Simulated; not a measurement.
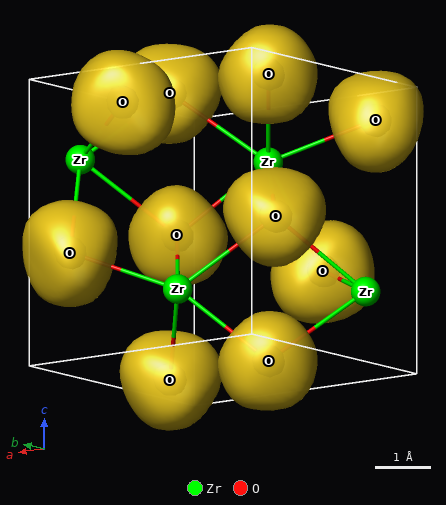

Figure. ZrO2. Isosurface of the electron localisation function at 0.6 (yellow), seen at an oblique angle. Core shells and regions of very low density are left out. Sticks mark near contacts.

Space group Pca2₁; computed pressure about −10 GPa in this cell; PAW files of the earlier set (soft_1).

The calculation used DFT LDA, scalar-relativistic, plane waves, PAW.

In a PAW calculation such maps are meaningful between the atoms, not at the nuclei.

```
Zr O
1.0
     5.16870    0.00000    0.00000
     0.00000    4.97199    0.00000
     0.00000    0.00000    5.36338
Zr O
4 8
Direct
  0.96859 0.73230 0.75345
  0.03141 0.26770 0.25345
  0.46859 0.26770 0.75345
  0.53141 0.73230 0.25345
  0.63198 0.92830 0.89020
  0.36802 0.07170 0.39020
  0.13198 0.07170 0.89020
  0.86802 0.92830 0.39020
  0.76593 0.46059 0.00034
  0.23407 0.53941 0.50034
  0.26593 0.53941 0.00034
  0.73407 0.46059 0.50034
```

> Where are the electrons localised?

The surface consists of eight regions wrapped around O (the valence shell of each), counted in one cell of 12 atoms. Regions shared between cells count once.

Values along the shortest contacts:
Zr–O (2.02 Å): the ELF peaks at about 0.80 in the valence shell of O, 0.6 Å from its nucleus, and drops to about 0.25 between the two atoms: no localised pair shows between them. Zr–O (2.12 Å): the ELF peaks at about 0.80 in the valence shell of O, 0.6 Å from its nucleus, and drops to about 0.20 between the two atoms: no shared electron pair shows on this line.

> Does the calculation make it a metal, or give it a gap?

It is gapped, with a Kohn–Sham gap of 3.6 eV on the k-point mesh (the band edges may lie off the mesh, which would make the gap smaller).

Timing: the LDA single point behind this (12 atoms in its input) took 7.4 s of wall time on 4 threads of AMD EPYC 9R45 (Zen 5), with a peak memory of 0.87 GiB. The command was `dft run input.yaml --threads 4 --pin off --max-ram 8192MiB --backend cpu --events-out ev --progress --plain --runs-dir out`. The host was shared, so the time is rough. The program was a development build.
